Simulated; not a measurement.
# Single-point calculation of CH$_{6}$BNS

System: CH$_{6}$BNS.
Method: RKS PBE0-D4/def2-TZVPP.

The geometry is the reactant side of a reaction. The reaction was set up to form S2–H5 and to break B1–S2 and N3–H5 (atoms counted from 1 in the order of the input); sticks are drawn by distance alone. The geometry comes from this level: PBE0-D4/def2-TZVP.

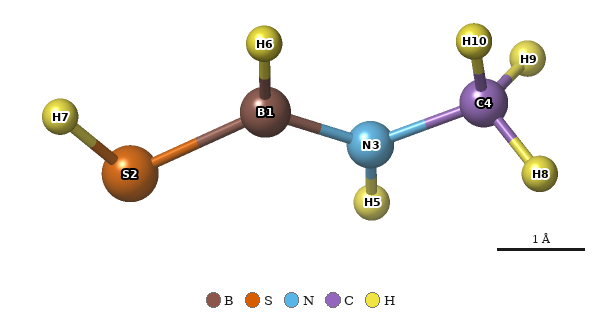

**Figure 1.** The input geometry (ball-and-stick view, seen at a tilt; atoms are numbered from 1 in the order of the input).

The input:
```yaml
crystal:
  periodic: [false, false, false]
  atoms:
    - {symbol: B, position_ang: [0.608128, -0.737615, -0.202894]}
    - {symbol: S, position_ang: [1.949729, -1.129600, -1.368053]}
    - {symbol: N, position_ang: [-0.023702, 0.497703, -0.264462]}
    - {symbol: C, position_ang: [-1.097445, 0.940960, 0.592836]}
    - {symbol: H, position_ang: [0.260397, 1.176798, -0.953815]}
    - {symbol: H, position_ang: [0.268889, -1.539522, 0.615098]}
    - {symbol: H, position_ang: [2.190785, -2.362072, -0.902505]}
    - {symbol: H, position_ang: [-0.817605, 1.833401, 1.161439]}
    - {symbol: H, position_ang: [-2.001740, 1.171154, 0.020712]}
    - {symbol: H, position_ang: [-1.337336, 0.148793, 1.301745]}
basis:
  gaussian: {orbitals: def2-TZVPP}
hamiltonian: {xc: pbe0, dispersion: d4}
output: {orbitals: {seedname: orbitals}}
```

Command:
```bash
dft run in.yaml --threads 4 --pin off --events-out ev --progress --plain --max-ram 9574MiB
```

What the program printed:
```
Functional definition: PBE0
  name "PBE0"
  cite "Adamo & Barone, J. Chem. Phys. 110, 6158 (1999) doi:10.1063/1.478522"
  cite "Perdew, Burke & Ernzerhof, Phys. Rev. Lett. 77, 3865 (1996) doi:10.1103/PhysRevLett.77.3865"
  parent pbe
  parameter a = 0.25
  parameter kappa = 0.804
  parameter beta = 0.06672455060314922
  exchange = (1 - a)*pbe_x(kappa = kappa, mu = beta*pi^2/3) + a*exact_x
  correlation = pbe_c(beta = beta)
1173 factors; their error is unknown
mean field evaluation 1: about -14124.8057 eV, gradient 5.8e1 eV
mean field evaluation 2: about -14116.2950 eV, gradient 8.2e1 eV
mean field evaluation 4: about -14132.0240 eV, gradient 3.8e0 eV
mean field evaluation 8: about -14132.0545 eV, gradient 4.3e-2 eV
mean field evaluation 16: about -14132.0626 eV, gradient 3.9e-5 eV
mean field -14132.06256385 eV, -519.3437201655 hartree, gradient 3.9e-5 eV, S^2 0.000000; 0 other end points of the search recorded, 0 dependent functions left out
reference -14132.06259421 eV, -519.3437212812 hartree; 20, 20 occupied and 199, 199 virtual orbitals, 1173 factors
Total energy: -14132.20534259 eV, -519.3489671872 hartree
```

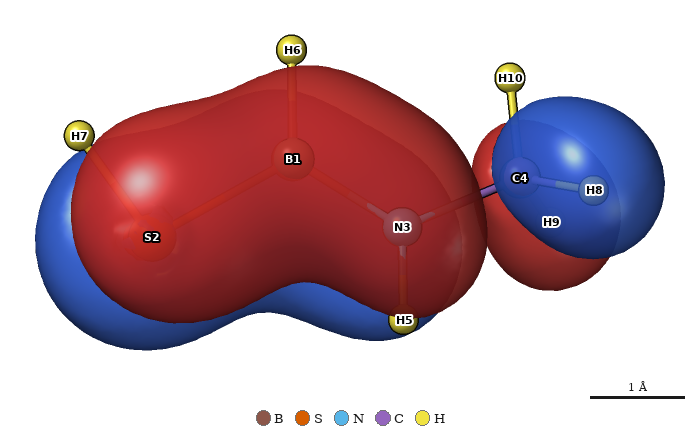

**Figure 2.** One frontier orbital at ±0.08 Å⁻³ᐟ² (blue and red are the two phases), seen at an oblique angle. The HOMO−1, at −8.55 eV. By Hirshfeld shares it lies mainly on S2 (30 %), N3 (30 %) and B1 (20 %).

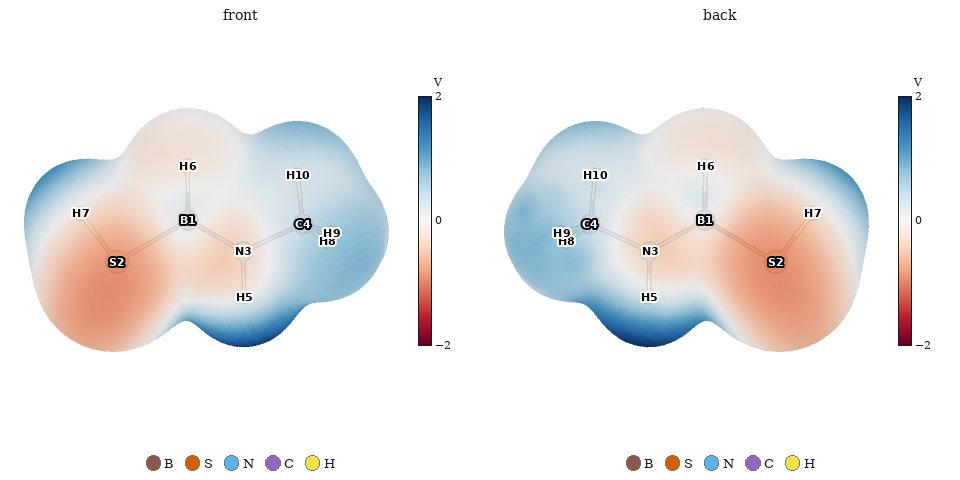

**Figure 3.** The molecular electrostatic potential painted on the density surface at 0.002 e/bohr³, seen face on and from behind; the colour scale runs from red (negative) to blue (positive).

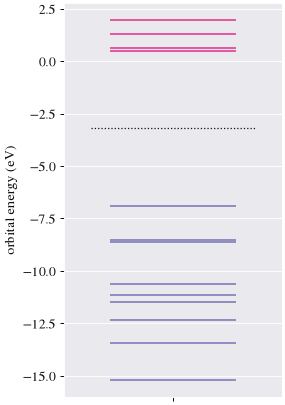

**Figure 4.** Orbital energies near the frontier; the dotted line parts filled from empty levels, and levels within 0.02 eV of each other stand side by side. Highest filled −6.90 eV, lowest empty 0.49 eV, 7.39 eV apart.

Summary:

| quantity | value |
| --- | --- |
| outcome | converged |
| total energy | −14132.2053 eV |
| mean-field energy | −14132.0626 eV |
| dispersion energy | −0.1427 eV |
| SCF solution under orbital rotations | stable |
| HOMO | −6.90 eV |
| LUMO | 0.49 eV |
| hardware | 4 threads of Intel Xeon @ 2.50GHz, 180 GiB of memory available, shared host |
| wall time | 4.4 s (CPU time 13 s) |
| peak memory | 0.43 GiB |
